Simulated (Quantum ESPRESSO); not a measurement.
# ZrO2 (Cubic zirconia): band edges, effective masses and transport, part 4 of 5

Aim: where do the bands of ZrO2 (Cubic zirconia) have their extrema, how heavy are electrons and holes, and what Seebeck coefficient follows?

Quantum ESPRESSO 7.5; DFT PBE, scalar-relativistic, plane waves, PseudoDojo norm-conserving pseudopotentials.

So far, gap on the ground-state mesh (eV): step 2 (a first look on a coarse mesh) 3.40; step 3 (ground state) 3.40.

The database entry behind the starting cell differs from later determinations by our own check (about 0.5 % short), so it need not match the best structure at ambient conditions.

## Step 7: Curvature at the band edges

Central differences along 13 directions give the curvature at each extremum. Two step lengths are used, which the caption names.

Contents of bands.in:

```
&CONTROL
  verbosity = 'high'
  calculation = 'bands'
  prefix      = 'x'
  outdir      = './tmp'
  pseudo_dir  = './pseudo'
/
&SYSTEM
  nbnd = 21
  ibrav       = 0
  nat         = 3
  ntyp        = 2
  ecutwfc     = 84.0
  occupations = 'fixed'
/
&ELECTRONS
  diago_full_acc = .true.
  diago_thr_init = 1.0d-9
  conv_thr         = 1.0d-12
  mixing_beta      = 0.7
  electron_maxstep = 100
/
ATOMIC_SPECIES
 Zr     91.2240  Zr.upf
 O      15.9990  O.upf
CELL_PARAMETERS angstrom
     0.000000000    2.535000000    2.535000000
     2.535000000    0.000000000    2.535000000
     2.535000000    2.535000000    0.000000000
ATOMIC_POSITIONS crystal
 Zr     0.000000000   0.000000000   0.000000000
 O      0.250000000   0.250000000   0.250000000
 O      0.750000000   0.750000000   0.750000000
K_POINTS crystal
 265
   0.000000000  0.000000000  0.000000000 1
   0.000000000  0.003227662  0.003227662 1
   0.003227662  0.000000000  0.003227662 1
   0.003227662  0.003227662  0.000000000 1
   0.002282302  0.002282302  0.004564604 1
  -0.002282302  0.002282302  0.000000000 1
   0.002282302  0.004564604  0.002282302 1
  -0.002282302  0.000000000  0.002282302 1
      [... 257 more points cut here ...]
```

The run is started by

```console
> OMP_NUM_THREADS=1 mpirun -n 8 pw.x -nk 8 -in bands.in > bands.out
```

Output:

```text
[banner, memory and clock lines left out]
Program PWSCF v.7.5

     Atomic positions and unit cell read from directory:
     ./tmp/x.save/

     Message from routine setup:
     using ibrav=0 with symmetry is DISCOURAGED, use correct ibrav instead

     G-vector sticks info

     bravais-lattice index     =            0
     lattice parameter (alat)  =       6.7747  a.u.
     unit-cell volume          =     219.8672 (a.u.)^3
     number of atoms/cell      =            3
     number of atomic types    =            2
     number of electrons       =        24.00
     number of Kohn-Sham states=           21
     kinetic-energy cutoff     =      84.0000  Ry
     charge density cutoff     =     336.0000  Ry
     Exchange-correlation= PBE
                           (   1   4   3   4   0   0   0)

     celldm(1)=   6.774727  celldm(2)=   0.000000  celldm(3)=   0.000000
     celldm(4)=   0.000000  celldm(5)=   0.000000  celldm(6)=   0.000000

     crystal axes: (cart. coord. in units of alat)
               a(1) = (   0.000000   0.707107   0.707107 )
               a(2) = (   0.707107   0.000000   0.707107 )
               a(3) = (   0.707107   0.707107   0.000000 )

     reciprocal axes: (cart. coord. in units 2 pi/alat)
               b(1) = ( -0.707107  0.707107  0.707107 )
               b(2) = (  0.707107 -0.707107  0.707107 )
               b(3) = (  0.707107  0.707107 -0.707107 )

     PseudoPot. # 1 for Zr read from file:
     ./pseudo/Zr.upf
     Pseudo is Norm-conserving + core correction, Zval = 12.0
     Using radial grid of 1622 points,  6 beta functions with:
                l(1) =   0
                l(2) =   0
                l(3) =   1
                l(4) =   1
                l(5) =   2
                l(6) =   2

     PseudoPot. # 2 for O  read from file:
     ./pseudo/O.upf
     Pseudo is Norm-conserving + core correction, Zval =  6.0
     Using radial grid of  936 points,  5 beta functions with:
                l(1) =   0
                l(2) =   0
                l(3) =   1
                l(4) =   1
                l(5) =   2

     atomic species   valence    mass     pseudopotential
     Zr               12.00    91.22400     Zr( 1.00)
     O                 6.00    15.99900     O ( 1.00)

     48 Sym. Ops., with inversion, found

   Cartesian axes

     site n.     atom                  positions (alat units)
         1        Zr     tau(   1) = (   0.0000000   0.0000000   0.0000000  )
         2        O      tau(   2) = (   0.3535534   0.3535534   0.3535534  )
         3        O      tau(   3) = (   1.0606602   1.0606602   1.0606602  )

   Crystallographic axes

     site n.     atom                  positions (cryst. coord.)
         1        Zr     tau(   1) = (  0.0000000  0.0000000  0.0000000  )
         2        O      tau(   2) = (  0.2500000  0.2500000  0.2500000  )
         3        O      tau(   3) = (  0.7500000  0.7500000  0.7500000  )

     number of k points=   265
                       cart. coord. in units 2pi/alat
        k(    1) = (   0.0000000   0.0000000   0.0000000), wk =   0.0075472
        k(    2) = (   0.0045646  -0.0000000   0.0000000), wk =   0.0075472
        k(    3) = (  -0.0000000   0.0045646   0.0000000), wk =   0.0075472
        k(    4) = (  -0.0000000  -0.0000000   0.0045646), wk =   0.0075472
        k(    5) = (   0.0032277   0.0032277  -0.0000000), wk =   0.0075472
        k(    6) = (   0.0032277  -0.0032277  -0.0000000), wk =   0.0075472
        [...]

                       cryst. coord.
        k(    1) = (   0.0000000   0.0000000   0.0000000), wk =   0.0075472
        k(    2) = (  -0.0000000   0.0032277   0.0032277), wk =   0.0075472
        k(    3) = (   0.0032277  -0.0000000   0.0032277), wk =   0.0075472
        k(    4) = (   0.0032277   0.0032277  -0.0000000), wk =   0.0075472
        k(    5) = (   0.0022823   0.0022823   0.0045646), wk =   0.0075472
        k(    6) = (  -0.0022823   0.0022823  -0.0000000), wk =   0.0075472
        [...]

     Dense  grid:    22995 G-vectors     FFT dimensions: (  40,  40,  40)

     Dynamical RAM for                 wfc:       0.92 MB

     Dynamical RAM for     wfc (w. buffer):       0.92 MB

     Dynamical RAM for           str. fact:       0.70 MB

     Dynamical RAM for           local pot:       0.00 MB

     Dynamical RAM for          nlocal pot:       1.92 MB

     Dynamical RAM for                qrad:       2.94 MB

     Dynamical RAM for          rho,v,vnew:       2.52 MB

     Dynamical RAM for           G-vectors:       1.49 MB

     Dynamical RAM for          h,s,v(r/c):       0.08 MB

     Dynamical RAM for          <psi|beta>:       0.01 MB

     Dynamical RAM for                 psi:       1.83 MB

     Dynamical RAM for                hpsi:       1.83 MB

     Dynamical RAM for      wfcinit/wfcrot:       1.84 MB

     The potential is recalculated from file :
     ./tmp/x.save/charge-density

     Starting wfcs are   18 randomized atomic wfcs +    3 random wfcs

     Band Structure Calculation
     Davidson diagonalization with overlap

     Computing kpt #:     1  of    34 on this pool

     Computing kpt #:     2  of    34 on this pool

     Computing kpt #:     3  of    34 on this pool

     Computing kpt #:     4  of    34 on this pool

     Computing kpt #:     5  of    34 on this pool

     Computing kpt #:     6  of    34 on this pool

     Computing kpt #:     7  of    34 on this pool

     Computing kpt #:     8  of    34 on this pool

     Computing kpt #:     9  of    34 on this pool

     Computing kpt #:    10  of    34 on this pool

     Computing kpt #:    11  of    34 on this pool

     Computing kpt #:    12  of    34 on this pool

     Computing kpt #:    13  of    34 on this pool

     Computing kpt #:    14  of    34 on this pool

     Computing kpt #:    15  of    34 on this pool

     Computing kpt #:    16  of    34 on this pool

[...]
Computing kpt #:    27  of    34 on this pool

     Computing kpt #:    28  of    34 on this pool

     Computing kpt #:    29  of    34 on this pool

     Computing kpt #:    30  of    34 on this pool

     Computing kpt #:    31  of    34 on this pool

     Computing kpt #:    32  of    34 on this pool

     Computing kpt #:    33  of    34 on this pool

     Computing kpt #:    34  of    34 on this pool

     ethr =  1.00E-09,  avg # of iterations = 26.7

     End of band structure calculation

          k = 0.0000 0.0000 0.0000 (  2837 PWs)   bands (ev):

   -35.6190 -13.4421 -13.4421 -13.4421  -5.7745  -3.1605   7.1272   7.1272
     7.1272  11.8794  11.8794  11.8794  15.8136  15.8136  19.1154  21.9111
    21.9111  21.9111  26.9473  26.9473  26.9473

          k = 0.0046-0.0000 0.0000 (  2837 PWs)   bands (ev):

   -35.6190 -13.4422 -13.4422 -13.4422  -5.7743  -3.1607   7.1273   7.1273
     7.1276  11.8784  11.8794  11.8794  15.8137  15.8141  19.1160  21.9107
    21.9107  21.9109  26.9470  26.9477  26.9477

          k =-0.0000 0.0046 0.0000 (  2837 PWs)   bands (ev):

   -35.6190 -13.4422 -13.4422 -13.4422  -5.7743  -3.1607   7.1273   7.1273
     7.1276  11.8784  11.8794  11.8794  15.8137  15.8141  19.1160  21.9107
    21.9107  21.9109  26.9470  26.9477  26.9477

          k =-0.0000-0.0000 0.0046 (  2837 PWs)   bands (ev):

   -35.6190 -13.4422 -13.4422 -13.4422  -5.7743  -3.1607   7.1273   7.1273
     7.1276  11.8784  11.8794  11.8794  15.8137  15.8141  19.1160  21.9107
    21.9107  21.9109  26.9470  26.9477  26.9477

     [... levels at further points cut ...]
          k = 0.0264-0.2390 0.1863 (  2846 PWs)   bands (ev):

   -35.5940 -13.7799 -13.5364 -13.4718  -5.0223  -3.6526   7.5306   7.7575
     8.6782  10.1925  10.8676  11.9261  16.2767  16.7578  19.6447  20.5334
    21.3862  21.8076  26.4032  28.0225  28.9564

     XML data file, pseudopotentials, collected wavefunctions
```

Wall time 9.4 s (8 MPI ranks of Intel Xeon 6975P-C (Granite Rapids), shared host); peak memory 0.08 GiB.

This step gave:

```
gap                             : 3.399 eV
least direct gap at the extrema : 3.845 eV
```

Principal masses from central differences at 0.008 and 0.03 1/Å; none where several bands meet, where no mass tensor could be fitted or where the gap at the point is too small for a parabola; 0.04 and 0.08 1/Å away from Γ, extrapolated to zero step, since the plane-wave count jumps with k. Band extrema:

```
      band     point  k1      k2       k3  valleys in the zone  degeneracy  E - E_VBM (eV)  direct gap there (eV)  m1 (m_e)  m2 (m_e)  m3 (m_e)  DOS mass of one valley (m_e)  conductivity mass (m_e)  non-parabolicity (1/eV)
conduction         Γ   0       0        0                    1           2           3.399                  3.934         -         -         -                             -                        -                        -
conduction         X   0     0.5      0.5                    3           1           3.845                  3.845      1.13      1.13      1.64                          1.28                     1.26                        -
conduction  Γ-K 0.65   0   0.245   -0.245                   12           1           3.856                  4.447      1.03      2.27       2.4                          1.77                     1.64                        -
   valence         X   0     0.5      0.5                    3           1               0                  3.845     0.278      3.14      3.14                           1.4                    0.709                        -
   valence  Γ-K 0.40   0  0.1504  -0.1504                   12           1         -0.4633                  4.311     0.374       4.2      4.66                          1.94                     0.96                        -
```

Cartesian directions of the cell. Directional masses, by row:

```
      band     point  branch from the edge  offset from the edge (eV)  m along 100 (m_e)  m along 010 (m_e)  m along 001 (m_e)  m along 110 (m_e)  m along 101 (m_e)  m along 011 (m_e)  m along 111 (m_e)
conduction         Γ                     1                          0               2.04               2.04               2.04               1.14               1.14               1.14               0.79
conduction         Γ                     2                          0              0.489              0.489              0.489              0.603              0.603              0.603               0.79
conduction         X                     1                          0               1.64               1.13               1.13               1.34               1.34               1.13               1.26
conduction  Γ-K 0.65                     1                          0                2.4               1.41               1.41               1.78               1.78               1.03               1.27
   valence         X                     1                          0              0.278               3.14               3.14              0.511              0.511               3.14              0.709
   valence  Γ-K 0.40                     1                          0              0.374               4.42               4.42               0.69               0.69               4.66              0.967
```

The band alignment (eV, zero at the valence-band maximum):

```
                     energy (eV)
       conduction Γ         3.40
       conduction Γ         3.40
       conduction X         3.85
conduction Γ-K 0.65         3.86
          valence X         0.00
   valence Γ-K 0.40        -0.46
```

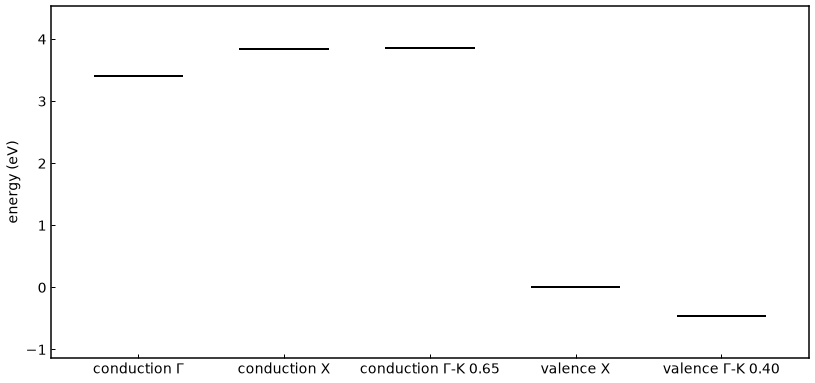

Band alignment.

The refined gap is 3.399 eV, within a few meV of the value on the ground-state mesh.

[end of part 4 of 5]

[Launcher and loader lines and one remark on files are left out of these logs.]

[Logs are printed without paths, hosts, clocks, repeated set-up lines and the standing remarks that a program may print on its own settings, such as how far it seeks lower states.]

[Hosts, paths, dates, database ids (printed as entryN), source tags and the programs' standing remarks are cut or masked in the printed files.]
